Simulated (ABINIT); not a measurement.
# CsSnI$_{3}$: positron calculation (part 1 of 2)

- system: CsSnI$_{3}$ (Pm-3m, 5 atoms in the cell)
- method: Kohn-Sham DFT of a periodic cell, PBE, JTH PAW PBE v2.0, no spin polarisation (ABINIT 10.8.3)

The structure derives from an entry of the Crystallography Open Database.

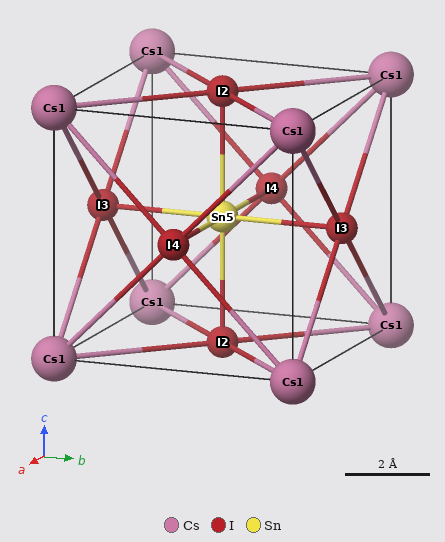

**Figure 1.** The structure (ball-and-stick view of the cell of the calculation, seen slightly off an axis; atoms are numbered from 1 in the order of the input). An atom can appear more than once, as a periodic image.

### Key numbers

| quantity | value |
| --- | --- |
| outcome | converged |
| space group (tolerance 0.01 Å) | Pm-3m (221) |
| electrons treated | 44 |
| free energy | −3410.4456 eV |
| positron lifetime (one of the program's estimates) | 337.8 ps |
| Fermi energy | −1.187 eV |
| gap on the k-point mesh | 0.29 eV |
| pressure | 0.73 GPa |
| largest force (length of the vector) | under 0.001 eV/Å |
| hardware | 1 thread of Intel Xeon @ 2.50GHz (Skylake/Cascade Lake), 96 GiB of memory available, shared host |

### Remarks

Points of doubt noted for this run: cutoff too low for stress; PAW basis incomplete for positron.

### Input
```
ndtset 2

pp_dirpath "./"
pseudos "Cs.GGA_PBE-JTH.xml, I.GGA_PBE-JTH.xml, Sn.GGA_PBE-JTH.xml"

acell 3*1.0 Angstrom
rprim
     6.2057000000     0.0000000000     0.0000000000
     0.0000000000     6.2057000000     0.0000000000
     0.0000000000     0.0000000000     6.2057000000
ntypat 3
znucl 55 53 50
natom 5
typat 1 2 2 2 3
xred
            0.0            0.0            0.0
            1/2            1/2            0.0
            1/2            0.0            1/2
            0.0            1/2            1/2
            1/2            1/2            1/2

ecut 16.0
pawecutdg 32.0

ixc 11

nstep 80

iomode 3
prteig 0
prtebands 0
prtwf 0

kptopt1 1
ngkpt1 4 4 4
nshiftk1 1
shiftk1 0.0 0.0 0.0
nband1 27
occopt1 3
tsmear1 0.05 eV
tolvrs1 1.0e-10
prtden1 1

positron2 1
ixcpositron2 3
getden2 1
kptopt2 0
nkpt2 1
kpt2 0.0 0.0 0.0
nband2 1
occopt2 2
occ2 1.0
posocc2 1.0
toldfe2 1.0e-7
nline2 10
nnsclo2 2
optforces2 0
optstress2 0
prtden2 0
```

Launched with:
```bash
abinit run.abi > log 2>&1
```

### The program's output
```
.Version 10.8.3 of ABINIT
 DATASET    1 : space group Pm -3 m (#221); Bravais cP (primitive cubic)
================================================================================
 Values of the parameters that define the memory need for DATASET  1.
     intxc =       0    ionmov =       0      iscf =      17    lmnmax =      18
     lnmax =       6     mgfft =      45  mpssoang =       3    mqgrid =    3001
     natom =       5  nloc_mem =       2    nspden =       1   nspinor =       1
    nsppol =       1      nsym =      48    n1xccc =       1    ntypat =       3
    occopt =       3   xclevel =       2
       mpw =        4956          nfft =       91125          nkpt =          10
 PAW method is used; the additional fine FFT grid is defined by:
   mgfftf=        60    nfftf =    216000
================================================================================
================================================================================

 DATASET    2 : space group Pm -3 m (#221); Bravais cP (primitive cubic)
================================================================================
 Values of the parameters that define the memory need for DATASET  2.
     intxc =       0    ionmov =       0      iscf =      17    lmnmax =      18
     lnmax =       6     mgfft =      45  mpssoang =       3    mqgrid =    3001
     natom =       5  nloc_mem =       2    nspden =       1   nspinor =       1
    nsppol =       1      nsym =      48    n1xccc =       1    ntypat =       3
    occopt =       2   xclevel =       2
       mpw =        2473          nfft =       91125          nkpt =           1
 PAW method is used; the additional fine FFT grid is defined by:
   mgfftf=        60    nfftf =    216000
================================================================================
================================================================================

--------------------------------------------------------------------------------
------------- Echo of variables that govern the present computation ------------
--------------------------------------------------------------------------------
 -outvars: echo values of preprocessed input variables --------
            acell      1.8897261259E+00  1.8897261259E+00  1.8897261259E+00 Bohr
              amu      1.32905430E+02  1.26904470E+02  1.18710000E+02
             ecut      1.60000000E+01 Hartree
           getden1          0
           getden2          1
              ixc          11
      ixcpositron1          1
      ixcpositron2          3
           jdtset        1    2
           kptopt1          1
           kptopt2          0
         kptrlatt        4    0    0      0    4    0      0    0    4
          kptrlen1     4.69082937E+01
          kptrlen2     3.00000000E+01
            natom           5
            nband1         27
            nband2          1
           ndtset           2
            ngfft          45      45      45
          ngfftdg          60      60      60
             nkpt1         10
             nkpt2          1
            nline1          4
            nline2         10
           nnsclo1          0
           nnsclo2          2
            nstep          80
             nsym          48
           ntypat           3
           occopt1          3
           occopt2          2
        optforces1          2
        optforces2          0
        optstress1          1
        optstress2          0
        pawecutdg      3.20000000E+01 Hartree
         positron1          0
         positron2          1
           prtden1          1
           prtden2          0
        prtebands           0
           prteig           0
            prtwf           0
            rprim      6.2057000000E+00  0.0000000000E+00  0.0000000000E+00
                       0.0000000000E+00  6.2057000000E+00  0.0000000000E+00
                       0.0000000000E+00  0.0000000000E+00  6.2057000000E+00
           shiftk1     0.00000000E+00  0.00000000E+00  0.00000000E+00
           shiftk2     5.00000000E-01  5.00000000E-01  5.00000000E-01
          spgroup         221
           toldfe1     0.00000000E+00 Hartree
           toldfe2     1.00000000E-07 Hartree
           tolvrs1     1.00000000E-10
           tolvrs2     0.00000000E+00
           tsmear1     1.83746611E-03 Hartree
           tsmear2     1.00000000E-02 Hartree
            typat      1  2  2  2  3
           useylm           1
           xangst      0.0000000000E+00  0.0000000000E+00  0.0000000000E+00
                       3.1028500000E+00  3.1028500000E+00  0.0000000000E+00
                       3.1028500000E+00  0.0000000000E+00  3.1028500000E+00
                       0.0000000000E+00  3.1028500000E+00  3.1028500000E+00
                       3.1028500000E+00  3.1028500000E+00  3.1028500000E+00
            xcart      0.0000000000E+00  0.0000000000E+00  0.0000000000E+00
                       5.8635367098E+00  5.8635367098E+00  0.0000000000E+00
                       5.8635367098E+00  0.0000000000E+00  5.8635367098E+00
                       0.0000000000E+00  5.8635367098E+00  5.8635367098E+00
                       5.8635367098E+00  5.8635367098E+00  5.8635367098E+00
             xred      0.0000000000E+00  0.0000000000E+00  0.0000000000E+00
                       5.0000000000E-01  5.0000000000E-01  0.0000000000E+00
                       5.0000000000E-01  0.0000000000E+00  5.0000000000E-01
                       0.0000000000E+00  5.0000000000E-01  5.0000000000E-01
                       5.0000000000E-01  5.0000000000E-01  5.0000000000E-01
            znucl       55.00000   53.00000   50.00000

================================================================================

 chkinp: Checking input parameters for consistency, jdtset=   1.

 chkinp: Checking input parameters for consistency, jdtset=   2.

================================================================================
== DATASET  1 ==================================================================

--- !DatasetInfo
iteration_state: {dtset: 1, }
dimensions: {natom: 5, nkpt: 10, mband: 27, nsppol: 1, nspinor: 1, nspden: 1, mpw: 4956, }
cutoff_energies: {ecut:  16.0, pawecutdg:  32.0, }
electrons: {nelect:   4.40000000E+01, charge:   0.00000000E+00, occopt:   3.00000000E+00, tsmear:   1.83746611E-03, }
meta: {optdriver: 0, ionmov: 0, optcell: 0, iscf: 17, paral_kgb: 0, }
...

 Exchange-correlation functional for the present dataset will be:
  GGA: Perdew-Burke-Ernzerhof functional - ixc=11
  J.P.Perdew, K.Burke, M.Ernzerhof, PRL 77, 3865 (1996)

 Real(R)+Recip(G) space primitive vectors, cartesian coordinates (Bohr,Bohr^-1):
 R(1)= 11.7270734  0.0000000  0.0000000  G(1)=  0.0852728  0.0000000  0.0000000
 R(2)=  0.0000000 11.7270734  0.0000000  G(2)=  0.0000000  0.0852728  0.0000000
 R(3)=  0.0000000  0.0000000 11.7270734  G(3)=  0.0000000  0.0000000  0.0852728
 Unit cell volume ucvol=  1.6127570E+03 bohr^3
 Angles (23,13,12)=  9.00000000E+01  9.00000000E+01  9.00000000E+01 degrees

 Coarse grid specifications (used for wave-functions):

 getcut: wavevector=  0.0000  0.0000  0.0000  ngfft=  45  45  45
         ecut(hartree)=     16.000   => boxcut(ratio)=   2.08371

 Fine grid specifications (used for densities):

 getcut: wavevector=  0.0000  0.0000  0.0000  ngfft=  60  60  60
         ecut(hartree)=     32.000   => boxcut(ratio)=   2.00919

--- Pseudopotential description ------------------------------------------------
- pspini: atom type   1  psp file is ./Cs.GGA_PBE-JTH.xml
 Pseudopotential format is: paw10
 basis_size (lnmax)=  6 (lmn_size= 18), orbitals=   0   0   1   1   2   2
 Spheres core radius: rc_sph= 2.20660278
 Shapefunction is SIN type: shapef(r)=[sin(pi*r/rshp)/(pi*r/rshp)]**2
 Radius for shape functions =  2.00394208
 Compensation charge density is not taken into account in XC energy/potential

- pspini: atom type   2  psp file is ./I.GGA_PBE-JTH.xml
 Pseudopotential format is: paw10
 basis_size (lnmax)=  4 (lmn_size=  8), orbitals=   0   0   1   1
 Spheres core radius: rc_sph= 2.30022271
 Shapefunction is SIN type: shapef(r)=[sin(pi*r/rshp)/(pi*r/rshp)]**2
 Radius for shape functions =  2.10879093
 Compensation charge density is not taken into account in XC energy/potential

- pspini: atom type   3  psp file is ./Sn.GGA_PBE-JTH.xml
 Pseudopotential format is: paw10
 basis_size (lnmax)=  6 (lmn_size= 18), orbitals=   0   0   1   1   2   2
 Spheres core radius: rc_sph= 2.51086398
 Shapefunction is BESSEL type: shapef(r,l)=aa(1,l)*jl(q(1,l)*r)+aa(2,l)*jl(q(2,l)*r)
 Radius for shape functions =  1.40702157
 Compensation charge density is not taken into account in XC energy/potential

   1.44262594E+04                                ecore*ucvol(ha*bohr**3)
--------------------------------------------------------------------------------

================================================================================

--- !BeginCycle
iteration_state: {dtset: 1, }
solver: {iscf: 17, nstep: 80, nline: 4, wfoptalg: 10, }
tolerances: {tolvrs: 1.00E-10, }
...

     iter   Etot(hartree)      deltaE(h)  residm     nres2
 ETOT  1  -125.19276521597    -1.252E+02 9.328E-02 9.209E-01
 ETOT  2  -125.33374262824    -1.410E-01 7.322E-03 2.086E-01
 ETOT  3  -125.33165863122     2.084E-03 2.117E-03 5.773E-02
 ETOT  4  -125.33149355048     1.651E-04 6.437E-04 6.751E-03
 ETOT  5  -125.33157093145    -7.738E-05 6.917E-04 5.803E-04
 ETOT  6  -125.33156879372     2.138E-06 1.523E-04 1.390E-04
 ETOT  7  -125.33156536333     3.430E-06 1.714E-04 2.025E-05
 ETOT  8  -125.33156471612     6.472E-07 7.558E-05 4.004E-06
 ETOT  9  -125.33156456152     1.546E-07 5.120E-05 2.545E-07
 ETOT 10  -125.33156455896     2.561E-09 4.769E-05 4.250E-08
 ETOT 11  -125.33156455761     1.351E-09 4.983E-05 2.979E-09
 ETOT 12  -125.33156455772    -1.152E-10 8.207E-05 3.845E-10
 ETOT 13  -125.33156455775    -3.045E-11 6.777E-05 5.263E-11

 At SCF step   13       nres2   =  5.26E-11 < tolvrs=  1.00E-10 =>converged.

 Cartesian components of stress tensor (hartree/bohr^3)
  sigma(1 1)= -2.48060633E-05  sigma(3 2)=  0.00000000E+00
  sigma(2 2)= -2.48060633E-05  sigma(3 1)=  0.00000000E+00
  sigma(3 3)= -2.48060633E-05  sigma(2 1)=  0.00000000E+00

--- !ResultsGS
iteration_state: {dtset: 1, }
comment   : Summary of ground state results
lattice_vectors:
- [ 11.7270734,   0.0000000,   0.0000000, ]
- [  0.0000000,  11.7270734,   0.0000000, ]
- [  0.0000000,   0.0000000,  11.7270734, ]
lattice_lengths: [  11.72707,   11.72707,   11.72707, ]
lattice_angles: [ 90.000,  90.000,  90.000, ] # degrees, (23, 13, 12)
lattice_volume:   1.6127570E+03
convergence: {deltae: -3.045E-11, res2:  5.263E-11, residm:  6.777E-05, diffor: null, }
etotal    :  -1.25331565E+02
entropy   :   0.00000000E+00
fermie    :  -4.36082541E-02
cartesian_stress_tensor: # hartree/bohr^3
- [ -2.48060633E-05,   0.00000000E+00,   0.00000000E+00, ]
- [  0.00000000E+00,  -2.48060633E-05,   0.00000000E+00, ]
- [  0.00000000E+00,   0.00000000E+00,  -2.48060633E-05, ]
pressure_GPa:   7.2982E-01
xred      :
- [  0.0000E+00,   0.0000E+00,   0.0000E+00, Cs]
- [  5.0000E-01,   5.0000E-01,   0.0000E+00,  I]
- [  5.0000E-01,   0.0000E+00,   5.0000E-01,  I]
- [  0.0000E+00,   5.0000E-01,   5.0000E-01,  I]
- [  5.0000E-01,   5.0000E-01,   5.0000E-01, Sn]
cartesian_forces: # hartree/bohr
- [ -0.00000000E+00,  -0.00000000E+00,  -0.00000000E+00, ]
- [ -0.00000000E+00,  -0.00000000E+00,  -0.00000000E+00, ]
- [ -0.00000000E+00,  -0.00000000E+00,  -0.00000000E+00, ]
- [ -0.00000000E+00,  -0.00000000E+00,  -0.00000000E+00, ]
- [ -0.00000000E+00,  -0.00000000E+00,  -0.00000000E+00, ]
force_length_stats: {min:   0.00000000E+00, max:   0.00000000E+00, mean:   0.00000000E+00, }
...

 Integrated electronic density in atomic spheres:
 ------------------------------------------------
 Atom  Sphere_radius  Integrated_density
    1        2.20660          5.35999789
    2        2.30022          4.00834398
    3        2.30022          4.00834398
    4        2.30022          4.00834398
    5        2.51086         11.76533555

================================================================================

 ----iterations are completed or convergence reached----

 Mean square residual over all n,k,spin=   44.926E-08; max=  67.765E-06
 reduced coordinates (array xred) for    5 atoms
       0.000000000000      0.000000000000      0.000000000000
       0.500000000000      0.500000000000      0.000000000000
       0.500000000000      0.000000000000      0.500000000000
       0.000000000000      0.500000000000      0.500000000000
       0.500000000000      0.500000000000      0.500000000000
 rms dE/dt=  0.0000E+00; max dE/dt=  0.0000E+00; dE/dt below (all hartree)
    1       0.000000000000      0.000000000000      0.000000000000
    2       0.000000000000      0.000000000000      0.000000000000
    3       0.000000000000      0.000000000000      0.000000000000
    4       0.000000000000      0.000000000000      0.000000000000
    5       0.000000000000      0.000000000000      0.000000000000

 cartesian coordinates (angstrom) at end:
    1      0.00000000000000     0.00000000000000     0.00000000000000
    2      3.10285000000000     3.10285000000000     0.00000000000000
    3      3.10285000000000     0.00000000000000     3.10285000000000
    4      0.00000000000000     3.10285000000000     3.10285000000000
    5      3.10285000000000     3.10285000000000     3.10285000000000
```
